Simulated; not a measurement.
# Te2Pt (P-3m1): phonon-mediated transition temperature, part 2 of 2

Wanted: λ, ω_log and Tc of Te2Pt (P-3m1). The cell shown first is a relaxed one, from steps not shown here.

DFT PBE, scalar-relativistic, plane waves, PAW.

So far, coupling constant λ: step 2 (resistivity: q 3×3×2, k 6×6×4, scattering 12×12×8) 0.347. Also highest frequency, solved or plainly interpolated (cm⁻¹): step 2 165.

## Step 3: Resistivity: q 3×3×2, k 9×9×6, scattering 12×12×8

The next rung changes the k mesh of the density and its response.

Input file input.yaml:

```yaml
crystal:
  lattice:
    - [4.09171744, 0.0, 0.0]
    - [-2.04585872, 3.5435312481, 0.0]
    - [0.0, 0.0, 5.3534220142]
  atoms:
    - { symbol: Te, position: [0.3333333333, 0.6666666667, 0.2542407917] }
    - { symbol: Te, position: [0.6666666667, 0.3333333333, 0.7457592083] }
    - { symbol: Pt, position: [0.0, 0.0, 0.0] }
kpoints:
  mp_grid: { grid: [9, 9, 6] }
hamiltonian:
  xc: pbe
scf:
  occupations: { method: methfessel_paxton, width: 0.2 }
output:
  eigenvalues: true
phonons:
  method: dfpt
  qmesh: [3, 3, 2]
  temperatures: { t_max: 1000, t_step: 50 }
  qpath:
    path:
      - [[0.0, 0.0, 0.0], [0.5, 0.0, 0.0], [0.33333333, 0.33333333, 0.0], [0.0, 0.0, 0.0], [0.0, 0.0, 0.5], [0.5, 0.0, 0.5], [0.33333333, 0.33333333, 0.5], [0.0, 0.0, 0.5]]
      - [[0.5, 0.0, 0.5], [0.5, 0.0, 0.0]]
      - [[0.33333333, 0.33333333, 0.5], [0.33333333, 0.33333333, 0.0]]
    npoints: 10
  electrical_resistivity:
    mesh: [12, 12, 8]
    temperatures: [20.0, 50.0, 77.0, 100.0, 150.0, 200.0, 300.0, 400.0, 600.0, 800.0]
  superconductivity: { mesh: [12, 12, 8] }
```

The mesh is denser.

Command:

```
$ dft run input.yaml --threads 4 --pin off --max-ram 10240MiB --backend cpu --events-out ev --progress --plain --runs-dir out
```

Numbers of over 12 decimals in the logs are rounded to 6 here.

Log:

```text
[...]
Crystal: 3 atoms, lattice volume = 77.620 Å³
Basis set: ecut = 420 eV, 1553 PW (Γ), exchange–correlation on 60×60×72 points (8 copies of the dense FFT grid, shifted against one another)
Bands: 30, of which v1, the nominal top of the filled ones, is band 25 counted from 1 (24 counted from 0)
Symmetry: 12 space group operations
k-points: 62 of 486
[...]
SCF iter   1: F=—  HF=-26484.100434 eV  |F-HF|=—  |Δ(HF+E_count)|=         —  Δρ=2.32e-3  dr2=4.06e-3  ethr=1.77e-3  ⟨swp⟩=5.9  Hψ=7671  notcnv=0
[...]
SCF iter   8: F=-26484.100535 eV  HF=-26484.100535 eV  |F-HF|=1.09e-11  |Δ(HF+E_count)|=  3.64e-12  S|Δr|=    0.00e0  Δρ=9.67e-8  dr2=7.30e-12  ethr=1.00e-12  ⟨swp⟩=6.9  Hψ=10647  notcnv=0
SCF 1 converged in 8 iterations: F = -26484.100535 eV  dr2 = 7.30e-12
[...]
SCF iter   5: F=-26484.100535 eV  HF=-26484.100535 eV  |F-HF|=1.46e-11  |Δ(HF+E_count)|=  1.09e-11  S|Δr|=    0.00e0  Δρ=2.23e-8  dr2=6.46e-13  ethr=1.00e-12  ⟨swp⟩=2.9  Hψ=5520  notcnv=0
SCF 2 converged in 5 iterations: F = -26484.100535 eV  dr2 = 6.46e-13
[...]
NSCF: frozen V_eff on 62 k-points
[...]
SCF iter   1: F=—  HF=-26484.100434 eV  |F-HF|=—  |Δ(HF+E_count)|=         —  Δρ=2.32e-3  dr2=4.06e-3  ethr=1.77e-3  ⟨swp⟩=5.9  Hψ=7671  notcnv=0
[...]
SCF iter   8: F=-26484.100535 eV  HF=-26484.100535 eV  |F-HF|=3.64e-12  |Δ(HF+E_count)|=  3.64e-12  S|Δr|=    0.00e0  Δρ=9.68e-8  dr2=7.34e-12  ethr=1.00e-12  ⟨swp⟩=2.0  Hψ=6218  notcnv=0
SCF 3 converged in 8 iterations: F = -26484.100535 eV  dr2 = 7.34e-12
[...]
SCF converged after 8 iterations
[...]
Free energy (F): -26484.100535 eV
[...]
Internal energy: -26484.099591 eV  (E = F + TS)
E sigma→0 (E₀):  -26484.100299 eV
Entropy (-TS):   -0.000944 eV (-0.315 meV/atom)
Fermi energy:    12.716857 eV
[...]
--- Band table (eV; the first three rows and the last of 62) ---
  k-point 0: bands = [... 21 lower, 10.1662, 12.2274, 12.2274, 13.7692, 13.7692, 14.0259, 15.6051, 16.6585, ... 1 higher]
  k-point 1: bands = [... 21 lower, 10.1943, 12.0485, 12.0485, 13.3177, 14.0341, 14.0341, 15.8200, 17.1722, ... 1 higher]
  k-point 2: bands = [... 21 lower, 10.3037, 11.7692, 11.7692, 12.0580, 14.5300, 14.5300, 16.4012, 17.9086, ... 1 higher]
  k-point 61: bands = [... 21 lower, 8.9306, 9.3908, 10.1794, 10.1794, 14.9401, 14.9401, 18.2309, 19.2525, ... 1 higher]
[...]
ASR residual: 4.180e-5 → 0.000e0 eV/Å²; symmetrization residual: 1.261e-7 eV/Å²
  ASR residual per site (eV/Å²): 1.86e-5 1.86e-5 4.18e-5
  Γ frequencies (cm⁻¹): 0.00 0.00 0.00 103.61 103.61 145.65 156.84 161.47 161.47
--- Phonons (arbitrary-q DFPT): 6 irreducible q on the 3×3×2 mesh ---
[...]
interpolated dispersion: 93 rows × 9 modes
[...]
--- Electrical resistivity: potentials and phonons of a 3×3×2 supercell ---
[...]
at the Fermi level of each mesh (of a tensor a third of its trace):
[...]
12×12×8                     0.6296              4.2276    0.3411    0.3602          11.041
          6×6×4                     0.4551              4.0323    0.2565    0.2750          10.741
  resistivity on the deck's mesh, µΩ·cm:
[...]
20.00     1.4924e-1              no     1.4751e-1     1.4751e-1     1.5269e-1       2.2390e-1         1.5699e-1
     50.00      1.9063e0              no      1.8743e0      1.8743e0      1.9703e0        2.2063e0          1.8857e0
     77.00      4.3447e0              no      4.2446e0      4.2446e0      4.5448e0        4.6518e0          4.2484e0
    100.00      6.4490e0              no      6.2844e0      6.2844e0      6.7781e0        6.7410e0          6.2859e0
    150.00      1.0778e1              no      1.0481e1      1.0481e1      1.1372e1        1.1119e1          1.0484e1
    200.00      1.4869e1              no      1.4448e1      1.4448e1      1.5712e1        1.5343e1          1.4456e1
    300.00      2.2700e1              no      2.2025e1      2.2025e1      2.4049e1        2.3591e1          2.2067e1
    400.00      3.0255e1              no      2.9297e1      2.9297e1      3.2170e1        3.1733e1          2.9423e1
    600.00      4.4715e1              no      4.3060e1      4.3060e1      4.8025e1        4.7831e1          4.3527e1
    800.00      5.8226e1              no      5.5683e1      5.5683e1      6.3312e1        6.3572e1          5.6747e1
[...]
vibrations of 18 cells: unjudged by the run; compare a larger repeat
[...]
--- Superconductivity: potentials and phonons of a 3×3×2 supercell ---
           mesh         λ    ħω_log (meV)  μ* declared at (meV)
        12×12×8    0.3411          11.041               13.013
          6×6×4    0.2565          10.741               12.950
  λ by the species' shares of the modes' patterns: Te 0.2371, Pt 0.1039
[...]
0.08      0.353         0.357         0.319         0.320         0.357         0.358          0.358
      0.10      0.188         0.190         0.165         0.165         0.193         0.193          0.193
      0.12      0.086         0.087    none_found    none_found    none_found    none_found     none_found
      0.13      0.054         0.054    none_found    none_found    none_found    none_found     none_found
      0.14      0.031         0.032    none_found    none_found    none_found    none_found     none_found
      0.16      0.008         0.008    none_found    none_found    none_found    none_found     none_found
      0.20      0.000         0.000    none_found    none_found    none_found    none_found     none_found
  none_found: no transition down to 0.1 K
[...]
vibrations of 18 cells: unjudged by the run; compare a larger repeat
[...]
```

Elapsed: 7.2 min, on 4 threads of Intel Xeon 6975P-C (Granite Rapids), shared host; peak memory 4.4 GiB; 28 min of CPU time.

Numbers from this step:

- zero point energy: 0.06426 eV/cell
- highest frequency, solved or plainly interpolated: 166.8 cm⁻¹
- Debye temperature (second moment): 226 K
- resistivity at 300 K: 22.7 μΩ cm, mean of the axes
- coupling constant λ: 0.3411
- density of states at the Fermi level: 0.6296 states/eV a spin and cell
- log mean phonon energy ħω_log: 11.04 meV
- transport coupling constant λ_tr: 0.3636, 0.3636, 0.3535 (xx, yy, zz)
- Drude plasma energy: 4.296, 4.296, 4.087 eV (xx, yy, zz)
- resistivity times mean free path: 18.94, 18.94, 20.42 × 10⁻¹⁶ Ω m² (xx, yy, zz)
- second-moment phonon energy ħω₂: 13.01 meV

An empty cell: under 1 mK by a formula, or no transition down to the floor of the Eliashberg search. Transition temperatures:

```tsv
μ*	McMillan Tc (K)	Allen–Dynes Tc (K)	isotropic Fermi-surface Tc (K)	isotropic full bandwidth Tc (K)	anisotropic Fermi-surface Tc (K)	anisotropic full bandwidth Tc (K)	anisotropic narrow window Tc (K)
0.08	0.353	0.357	0.319	0.32	0.357	0.358	0.358
0.1	0.188	0.19	0.165	0.165	0.193	0.193	0.193
0.12	0.0857	0.0867	-	-	-	-	-
0.13	0.0536	0.0541	-	-	-	-	-
0.14	0.0313	0.0316	-	-	-	-	-
0.16	0.00821	0.00829	-	-	-	-	-
0.2	-	-	-	-	-	-	-
```

The Eliashberg function α²F has structure finer than the step of the table below, so its rows give means over 1 meV, whole bins alone (the curve runs from 0.08 to 20.5 meV). Peaks (meV: height): α²F 12.0: 0.239, 13.4: 0.427, 15.0: 0.221, 17.6: 0.376, 18.5: 0.43, 19.8: 0.291; α²F tr 12.0: 0.278, 13.4: 0.411, 15.0: 0.215, 17.6: 0.418, 18.5: 0.49, 19.8: 0.345.

Eliashberg function α²F against phonon energy; means over each step:

```tsv
phonon energy (meV)	α²F	α²F tr
1	2.4e-4	2.4e-4
2	0.00261	0.00265
3	0.00750	0.00796
4	0.0219	0.0254
5	0.0358	0.0426
6	0.0422	0.0467
7	0.0555	0.0592
8	0.0876	0.0900
9	0.0928	0.0954
10	0.0738	0.0692
11	0.0940	0.0890
12	0.176	0.198
13	0.264	0.245
14	0.265	0.272
15	0.153	0.155
16	0.00530	0.00500
17	0.0750	0.0825
18	0.214	0.238
19	0.243	0.270
```

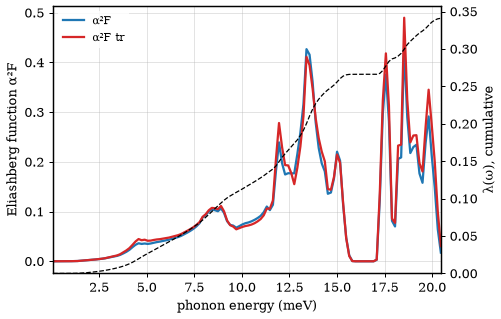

Eliashberg function α²F against phonon energy. The dashed line is the running λ.

The Eliashberg function α²F has structure finer than the step of the table below, so its rows give means over 1 meV, whole bins alone (the curve runs from 0.08 to 20.5 meV). Peaks (meV: height): α²F 12.0: 0.239, 13.4: 0.427, 15.0: 0.221, 17.6: 0.376, 18.5: 0.43, 19.8: 0.291; Te 12.0: 0.202, 13.4: 0.377, 15.0: 0.201, 17.6: 0.326, 18.5: 0.224, 19.8: 0.145; Pt 8.9: 0.0504, 13.6: 0.0501, 17.6: 0.0499, 18.5: 0.206, 19.8: 0.146.

Eliashberg function α²F against phonon energy; means over each step:

```tsv
phonon energy (meV)	α²F	Te	Pt
1	2.4e-4	1.3e-4	8.9e-5
2	0.00261	0.00149	0.00112
3	0.00750	0.00427	0.00325
4	0.0219	0.0124	0.00941
5	0.0358	0.0204	0.0154
6	0.0422	0.0240	0.0182
7	0.0555	0.0312	0.0244
8	0.0876	0.0477	0.0399
9	0.0928	0.0494	0.0434
10	0.0738	0.0423	0.0314
11	0.0940	0.0611	0.0329
12	0.176	0.147	0.0296
13	0.264	0.235	0.0285
14	0.265	0.229	0.0362
15	0.153	0.135	0.0180
16	0.00530	0.00479	4.8e-4
17	0.0750	0.0627	0.0123
18	0.214	0.156	0.0578
19	0.243	0.133	0.110
```

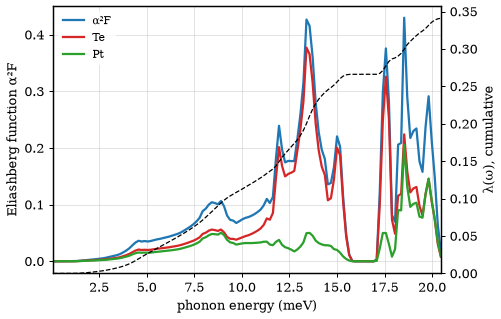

Eliashberg function α²F, plotted against phonon energy. The dashed line is the running λ.

Anisotropic full-bandwidth solution, weighted at the Fermi level. Gaps:

```tsv
mu*	T (K)	mean gap (meV)	5 % (meV)	95 % (meV)	mean Z
0.1	0.0483	0.0281	0.0204	0.0365	1.34
0.1	0.0966	0.0268	0.0194	0.0348	1.34
0.1	0.145	0.0215	0.0156	0.028	1.34
0.1	0.174	0.0145	0.0105	0.0189	1.34
```

The share of the Fermi-level states by lambda of a state:

```tsv
lambda of a state	share of the Fermi-level states
0.239	1.0e-4
0.251	0.0379
0.262	0.0025
0.274	0.0556
0.285	0.0529
0.297	0.0555
0.308	0.0042
0.319	0.131
0.331	0.152
0.342	0.0605
0.354	0.0961
0.365	0.155
0.377	0.0507
0.388	0.0325
0.399	0.0239
0.411	0.0058
0.422	0.0367
0.434	0.0459
0.445	4.0e-4
0.457	0
0.468	0.0011
0.480	0
0.491	0
0.502	0
```

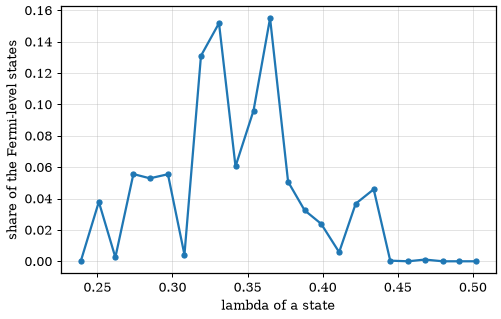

Share of the Fermi-level states against lambda of a state.

Against step 2 (now k-mesh 9×9×6), the coupling constant λ goes from 0.347 to 0.341, the free energy moves by -0.3 meV an atom and the resistivity at 300 K goes from 22.9 μΩ cm, mean of the axes to 22.7 μΩ cm, mean of the axes.

## Step 4: Summary of results

| Quantity | Value |
| --- | --- |
| meshes | q 3×3×2, k 9×9×6, scattering 12×12×8 |
| coupling constant λ | 0.341 |
| log mean phonon energy ħω_log | 11.0 meV |
| Allen–Dynes Tc at μ* = 0.1 | 0.19 K |
| Allen–Dynes Tc at μ* = 0.13 | 0.0541 K |
| anisotropic Eliashberg Tc at μ* = 0.1 | 0.193 K |

In words: In the last run (PBE, q 3×3×2, k 9×9×6, scattering 12×12×8), with λ = 0.34 and ħω_log = 11.0 meV, Tc at μ* = 0.13 is 0.054 K by McMillan's formula and 0.054 K by Allen and Dynes's. Raising μ* from 0.10 to 0.16 lowers the Allen–Dynes value from 0.19 to 0.0083 K. By the run's own test λ is not converged in the fine mesh: it moves by 25 % between the two finest. The run's transport test calls it not converged in the mesh; ρ(300 K) moves by 45 % in the component that moves most. Over the runs, λ takes the values 0.347 and 0.341, in the order shown. No spin–orbit coupling, which matters for Pt. μ* is a typed number, phonons are harmonic, and spin fluctuations are left out; at μ* = 0.13 McMillan's formula turns 1 % in λ into about 11 % in Tc.

[Logs are printed without paths, hosts, clocks, repeated set-up lines and the standing remarks that a program may print on its own settings, such as how far it seeks lower states.]

[Hosts, paths, dates, database ids (printed as entryN), source tags and the programs' standing remarks are cut or masked in the printed files.]
